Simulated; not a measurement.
# Refractive index and extinction of Cs₂CdCl₄

Cs₂CdCl₄, tetragonal, space group I4/mmm (No. 139), a = 5.260 Å and c = 16.880 Å. The program computed the response with PBE, from independent transitions between the bands, on a mesh of 8 × 8 × 8 k-points, with Gaussian lines of 0.25 eV full width. The curves follow from the dielectric function for the field across the optic axis.

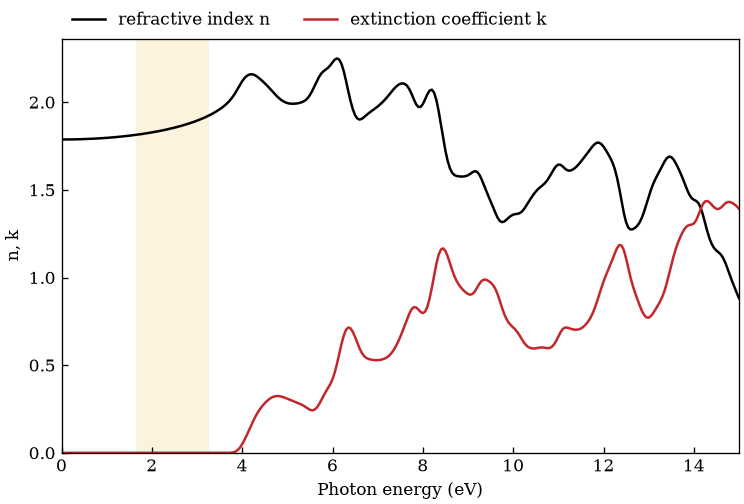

Far below the gap n is 1.79, and at 3 eV it has grown to 1.89. The smallest vertical gap on the mesh is 3.97 eV. Visible light is shaded. All of it lies below the calculated gap, so a perfect crystal would be colourless at this level.

Small bumps, above all near the onset, can be left over from the k-mesh. Excitons, which would raise the index near the gap, are left out. Local fields are left out too. The smallest gap of all, 3.39 eV on the mesh, is indirect; the weak absorption that sets in there needs phonons and is missing here. PBE as a rule gives too small a gap, and with it too large a refractive index.

Measured cost: 4.2 min on 4 threads of Arm Neoverse V1, shared host (SCF and optical response, PBE, Cs2CdCl4, 7 atoms, k-mesh 6×6×6, cutoff 420 eV, dense mesh 8×8×8).
